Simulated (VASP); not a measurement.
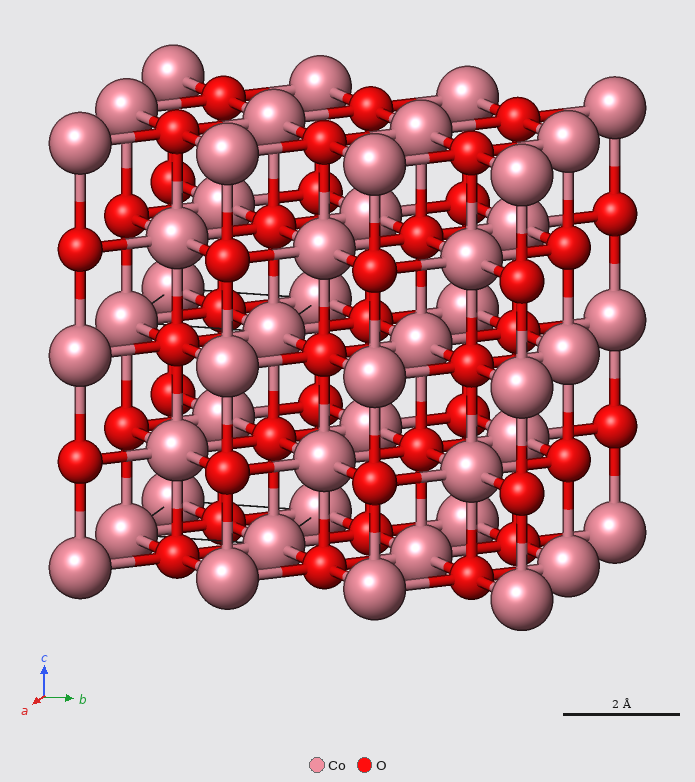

**Figure 1.** The input geometry (ball-and-stick view of the cell of the calculation, repeated 2 × 3 × 2, seen slightly off an axis).

## Band-structure run, with input and output: CoO (part 1 of 2)

System: CoO (4 atoms in the cell).
Method: Kohn-Sham DFT of a periodic cell, PBE, VASP PAW PBE potentials, recommended, spin-polarised (VASP 6.6.1).

The structure derives from an entry of the Crystallography Open Database.

**INCAR**
```
ALGO = Normal ; EDIFF = 1E-7
ENCUT = 250 ; GGA = PE
ISIF = 2 ; ISMEAR = 0
ISPIN = 2 ; LASPH = T
LCHARG = F ; LMAXMIX = 4
LORBIT = 11 ; LREAL = F
LWAVE = F ; MAGMOM = 3 -3 0 0
NELM = 150 ; PREC = Accurate
SIGMA = 0.02
```

**KPOINTS**
```
k-points
0
Gamma
  10 10 8
```

**KPOINTS_OPT**
```
path GXMGZRAZ,XR,MA
10
line-mode
reciprocal
 0.0000000000  0.0000000000  0.0000000000  G
 0.0000000000  0.5000000000  0.0000000000  X

 0.0000000000  0.5000000000  0.0000000000  X
 0.5000000000  0.5000000000  0.0000000000  M

 0.5000000000  0.5000000000  0.0000000000  M
 0.0000000000  0.0000000000  0.0000000000  G

 0.0000000000  0.0000000000  0.0000000000  G
 0.0000000000  0.0000000000  0.5000000000  Z

 0.0000000000  0.0000000000  0.5000000000  Z
 0.0000000000  0.5000000000  0.5000000000  R

 0.0000000000  0.5000000000  0.5000000000  R
 0.5000000000  0.5000000000  0.5000000000  A

 0.5000000000  0.5000000000  0.5000000000  A
 0.0000000000  0.0000000000  0.5000000000  Z

 0.0000000000  0.5000000000  0.0000000000  X
 0.0000000000  0.5000000000  0.5000000000  R

 0.5000000000  0.5000000000  0.0000000000  M
 0.5000000000  0.5000000000  0.5000000000  A
```

**POSCAR**
```
CoO                                     
1.0
    0.0000000000      1.8936513409     -1.8936513409
    0.0000000000      1.8936513409      1.8936513409
    3.7816263561     -0.0000000000      0.0000000000
  Co              O             
     2     2
Direct
     0.0000000000000000    0.0000000000000000    0.0000000000000000
     0.5000000000000000    0.5000000000000000    0.5000000000000000
     0.0000000000000000    0.0000000000000000    0.5000000000000000
     0.5000000000000000    0.5000000000000000    0.0000000000000000
```

Run as:
```bash
cat potpaw_PBE.64/Co/POTCAR potpaw_PBE.64/O/POTCAR > POTCAR
mpirun -np 1 vasp_std > vasp.out
```

**OSZICAR**
```
N       E                     dE             d eps       ncg     rms          rms(c)
DAV:   1     0.152502236773E+03    0.15250E+03   -0.94844E+03  8636   0.112E+03
DAV:   2    -0.140107541883E+02   -0.16651E+03   -0.15699E+03  8164   0.308E+02
DAV:   3    -0.259528895422E+02   -0.11942E+02   -0.11578E+02  8710   0.921E+01
DAV:   4    -0.261828149338E+02   -0.22993E+00   -0.22910E+00  8902   0.134E+01
DAV:   5    -0.261890111191E+02   -0.61962E-02   -0.61930E-02  9310   0.205E+00    0.335E+01
DAV:   6    -0.247036457315E+02    0.14854E+01   -0.18263E+01 10932   0.651E+01    0.196E+01
DAV:   7    -0.245358334398E+02    0.16781E+00   -0.39476E+00 10327   0.409E+01    0.107E+01
DAV:   8    -0.245275805645E+02    0.82529E-02   -0.93424E-01 11230   0.121E+01    0.300E+00
DAV:   9    -0.245355542955E+02   -0.79737E-02   -0.37271E-02 10716   0.337E+00    0.747E-01
DAV:  10    -0.245392982854E+02   -0.37440E-02   -0.15475E-02 12048   0.164E+00    0.400E-01
DAV:  11    -0.245416075057E+02   -0.23092E-02   -0.81702E-03 12152   0.108E+00    0.157E-01
DAV:  12    -0.245419708163E+02   -0.36331E-03   -0.85803E-04 12024   0.440E-01    0.569E-02
DAV:  13    -0.245420013390E+02   -0.30523E-04   -0.54986E-05 11345   0.833E-02    0.360E-02
DAV:  14    -0.245420108277E+02   -0.94887E-05   -0.23127E-05 11735   0.730E-02    0.116E-02
DAV:  15    -0.245420124862E+02   -0.16585E-05   -0.44730E-06 11456   0.319E-02    0.325E-03
DAV:  16    -0.245420125273E+02   -0.41094E-07   -0.29173E-07  6364   0.665E-03
   1 F= -.24542013E+02 E0= -.24541836E+02  d E =-.352178E-03  mag=    -0.0000
       N       E                     dE             ncg
DAV:   1     0.336640014177E+05   -0.31101E+05     7328
DAV:   2     0.196562521062E+05   -0.14008E+05     7029
DAV:   3     0.187016762775E+05   -0.95458E+03     7373
DAV:   4     0.186845058110E+05   -0.17170E+02     7517
DAV:   5     0.186840305899E+05   -0.47522E+00     7812
DAV:   6     0.186840089904E+05   -0.21600E-01     9046
DAV:   7     0.186840084731E+05   -0.51729E-03     8057
DAV:   8     0.186840084481E+05   -0.24977E-04     6678
DAV:   9     0.186840084471E+05   -0.96129E-06     5192
DAV:  10     0.186840084471E+05   -0.72971E-07     4614
```

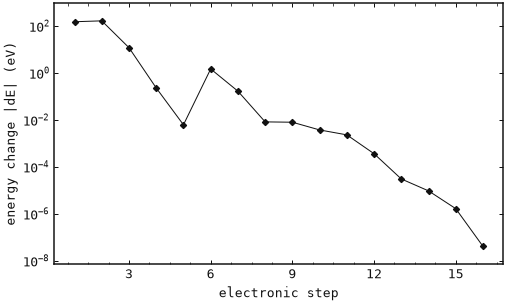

**Figure 2.** Convergence of the self-consistent field: energy change |dE| against the electronic step. It takes 16 electronic steps. The density is held fixed in the first few steps, and dE rises again when its update begins.

**Parts of OUTCAR**
```
EDIFF = 1E-7
   ENCUT = 250
   GGA = PE
   ISIF = 2
   ISMEAR = 0
   ISPIN = 2
   LASPH = T
   LORBIT = 11
   LREAL = F
   NELM = 150
   PREC = Accurate

 ion  position               nearest neighbor table
   1  0.000  0.000  0.000-   3 1.89   3 1.89   4 1.89   4 1.89   4 1.89   4 1.89   2 2.68   2 2.68
                             2 2.68   2 2.68   2 2.68   2 2.68   2 2.68   2 2.68
   2  0.500  0.500  0.500-   4 1.89   4 1.89   3 1.89   3 1.89   3 1.89   3 1.89   1 2.68   1 2.68
                             1 2.68   1 2.68   1 2.68   1 2.68   1 2.68   1 2.68
   3  0.000  0.000  0.500-   1 1.89   1 1.89   2 1.89   2 1.89   2 1.89   2 1.89
   4  0.500  0.500  0.000-   2 1.89   2 1.89   1 1.89   1 1.89   1 1.89   1 1.89

  LATTYP: Found a simple tetragonal cell.
 ALAT       =     2.6780274087
 C/A-ratio  =     1.4120939703

  Lattice vectors:

 A1 = (   0.0000000000,   1.8936513409,  -1.8936513409)
 A2 = (   0.0000000000,   1.8936513409,   1.8936513409)
 A3 = (   3.7816263561,   0.0000000000,   0.0000000000)

Analysis of symmetry for initial positions (statically):
=====================================================================
 Subroutine PRICEL returns following result:

  LATTYP: Found a body centered tetragonal cell.
 ALAT       =     2.6780274087
 C/A-ratio  =     1.4120939703

  Lattice vectors:

 A1 = (  -1.8908131780,  -1.8936513409,   0.0000000000)
 A2 = (  -1.8908131780,   1.8936513409,   0.0000000000)
 A3 = (   1.8908131780,   0.0000000000,  -1.8936513409)

   2 primitive cells build up your supercell.

 Routine SETGRP: Setting up the symmetry group for a
 simple tetragonal supercell.

 Subroutine GETGRP returns: Found 16 space group operations
 (whereof 16 operations were pure point group operations)
 out of a pool of 16 trial point group operations.

The static configuration has the point symmetry D_4h.

Analysis of symmetry for dynamics (positions and initial velocities):
=====================================================================
 Subroutine PRICEL returns following result:

  LATTYP: Found a body centered tetragonal cell.
 ALAT       =     2.6780274087
 C/A-ratio  =     1.4120939703

  Lattice vectors:

 A1 = (  -1.8908131780,  -1.8936513409,   0.0000000000)
 A2 = (  -1.8908131780,   1.8936513409,   0.0000000000)
 A3 = (   1.8908131780,   0.0000000000,  -1.8936513409)

   2 primitive cells build up your supercell.

 Routine SETGRP: Setting up the symmetry group for a
 simple tetragonal supercell.

 Subroutine GETGRP returns: Found 16 space group operations
 (whereof 16 operations were pure point group operations)
 out of a pool of 16 trial point group operations.

The dynamic configuration has the point symmetry D_4h.

Analysis of structural, dynamic, and magnetic symmetry:
=====================================================================
 Subroutine PRICEL returns following result:

  LATTYP: Found a body centered tetragonal cell.
 ALAT       =     2.6780274087
 C/A-ratio  =     1.4120939703

  Lattice vectors:

 A1 = (  -1.8908131780,  -1.8936513409,   0.0000000000)
 A2 = (  -1.8908131780,   1.8936513409,   0.0000000000)
 A3 = (   1.8908131780,   0.0000000000,  -1.8936513409)

   2 primitive cells build up your supercell.

 Routine SETGRP: Setting up the symmetry group for a
 simple tetragonal supercell.

 Subroutine GETGRP returns: Found 16 space group operations
 (whereof 16 operations were pure point group operations)
 out of a pool of 16 trial point group operations.

The overall configuration has the point symmetry D_4h.

 Subroutine INISYM returns: Found 16 space group operations
 (whereof 16 operations are pure point group operations),
 and found     2 'primitive' translations

----------------------------------------------------------------------------------------

                                     Primitive cell

  volume of cell :      13.5606

  direct lattice vectors                    reciprocal lattice vectors
    -1.890813178 -1.893651341  0.000000000    -0.264436490 -0.264040158 -0.264040158
    -1.890813178  1.893651341  0.000000000    -0.264436490  0.264040158 -0.264040158
     1.890813178  0.000000000 -1.893651341     0.000000000  0.000000000 -0.528080317

  length of vectors
     2.676021277  2.676021277  2.676021277     0.457559906  0.457559906  0.528080317

  position of ions in fractional coordinates (direct lattice)
     0.000000000  0.000000000  0.000000000
     0.500000000  0.500000000  0.000000000

  ion indices of the primitive-cell ions
   primitive index   ion index
                 1           1
                 2           3

----------------------------------------------------------------------------------------

 KPOINTS: k-points

Automatic generation of k-mesh.
 Grid dimensions read from file:
 generate k-points for:   10   10    8

 Generating k-lattice:

  Cartesian coordinates                     Fractional coordinates (reciprocal lattice)
     0.000000000  0.026404016 -0.026404016     0.100000000  0.000000000  0.000000000
     0.000000000  0.026404016  0.026404016     0.000000000  0.100000000  0.000000000
     0.033054561  0.000000000  0.000000000     0.000000000  0.000000000  0.125000000

  Length of vectors
     0.037340917  0.037340917  0.033054561

  Shift w.r.t. Gamma in fractional coordinates (k-lattice)
     0.000000000  0.000000000  0.000000000

 Subroutine IBZKPT returns following result:
 ===========================================

 Found    105 irreducible k-points:

 Following reciprocal coordinates:
            Coordinates               Weight
  0.000000  0.000000  0.000000      1.000000
  0.100000  0.000000  0.000000      4.000000
  0.200000  0.000000  0.000000      4.000000
  0.300000  0.000000  0.000000      4.000000
  0.400000  0.000000  0.000000      4.000000
  0.500000  0.000000  0.000000      2.000000
  0.100000  0.100000  0.000000      4.000000
  0.200000  0.100000  0.000000      8.000000
  0.300000  0.100000  0.000000      8.000000
  0.400000  0.100000  0.000000      8.000000
  0.500000  0.100000  0.000000      4.000000
  0.200000  0.200000  0.000000      4.000000
  0.300000  0.200000  0.000000      8.000000
  0.400000  0.200000  0.000000      8.000000
  0.500000  0.200000  0.000000      4.000000
  0.300000  0.300000  0.000000      4.000000
  0.400000  0.300000  0.000000      8.000000
  0.500000  0.300000  0.000000      4.000000
  0.400000  0.400000  0.000000      4.000000
  0.500000  0.400000  0.000000      4.000000
  0.500000  0.500000  0.000000      1.000000
  0.000000  0.000000  0.125000      2.000000
  0.100000  0.000000  0.125000      8.000000
  0.200000  0.000000  0.125000      8.000000
 [... further k-points ...]
   k-points           NKPTS =    105   k-points in BZ     NKDIM =    105   number of bands    NBANDS=     19
   number of dos      NEDOS =    301   number of ions     NIONS =      4
   total plane-waves  NPLWV =   3920
   dimension x,y,z NGX =    14 NGY =   14 NGZ =   20
   dimension x,y,z NGXF=    28 NGYF=   28 NGZF=   40
   ions per type =               2   2
   NGX,Y,Z   is equivalent  to a cutoff of   8.69,  8.69,  8.79 a.u.
   NGXF,Y,Z  is equivalent  to a cutoff of  17.38, 17.38, 17.58 a.u.
 SYSTEM =  unknown system
   PREC   = accura    normal or accurate (medium, high low for compatibility)
   ISTART =      0    job   : 0-new  1-cont  2-samecut
   ICHARG =      2    charge: 1-file 2-atom 10-const
   ISPIN  =      2    spin polarized calculation?
   LNONCOLLINEAR =      F non collinear calculations
   LSORBIT =      F    spin-orbit coupling
   LASPH  =      T    aspherical Exc in radial PAW
   ENCUT  =  250.0 eV  18.37 Ry    4.29 a.u.   3.45  3.45  4.88*2*pi/ulx,y,z
   NELM   =    150;   NELMIN=  2; NELMDL= -5     # of ELM steps
   EDIFF  = 0.1E-06   stopping-criterion for ELM
   LREAL  =      F    real-space projection
   EDIFFG = 0.1E-05   stopping-criterion for IOM
   NSW    =      0    number of steps for IOM
   IBRION =     -1    ionic relax: 0-MD 1-quasi-New 2-CG
   NFREE  =      0    steps in history (QN), initial steepest desc. (CG)
   ISIF   =      2    stress and relaxation
   ISYM   =      2    0-nonsym 1-usesym 2-fastsym
   POTIM  = 0.5000    time-step for ionic-motion
   TEBEG  =    0.0;   TEEND  =   0.0 temperature during run
   PSTRESS=    0.0 pullay stress
   NELECT =      30.0000    total number of electrons
   NUPDOWN=      -1.0000    fix difference up-down
   EMIN   =  10.00;   EMAX   =-10.00  energy-range for DOS
   EFERMI =   0.00;   METHOD = LEGACY
   ISMEAR =     0;   SIGMA  =   0.02  broadening in eV -4-tet -1-fermi 0-gaus
   EFERMI_NEDOS =   21; number of points for ismear=-14 and -15
   IALGO  =     38    algorithm
   IMIX   =      4    mixing-type and parameters
     AMIX     =   0.40;   BMIX     =  1.00
     AMIX_MAG =   1.60;   BMIX_MAG =  1.00
  volume/ion in A,a.u.               =       6.78        45.76
  Fermi-wavevector in a.u.,A,eV,Ry     =   1.693086  3.199469 39.001650  2.866540
  Thomas-Fermi vector in A             =   2.774555
   LORBIT       =     11    0 simple, 1 ext, 2 COOP (PROOUT), +10 PAW based schemes
   GGA     = PE    functional components
   LHFCALC =     F    Hartree Fock is set to
   AEXX    =    0.0000 exact exchange contribution
   IVDW    =     0    specifies the selected vdW correction
   LEPSILON=     F    determine dielectric tensor
   LRPA    =     F    only Hartree local field effects (RPA)
 spin polarized calculation
 Gauss-broadening in eV      SIGMA  =   0.02
  energy-cutoff  :      250.00
  volume of cell :       27.12
 maximum number of plane-waves:       258
 NGX is ok and might be reduce to    14
   NGX =  7   NGY =  7   NGZ =  9

 number of electron      29.9999847 magnetization       0.0000000

 number of electron      29.9999847 magnetization      -0.0000000
```

The PBE band structure behind this (4 atoms in its input) took 25 s of wall time on one MPI rank of Intel Xeon 6975P-C (Granite Rapids). The host was shared, so the time is rough.
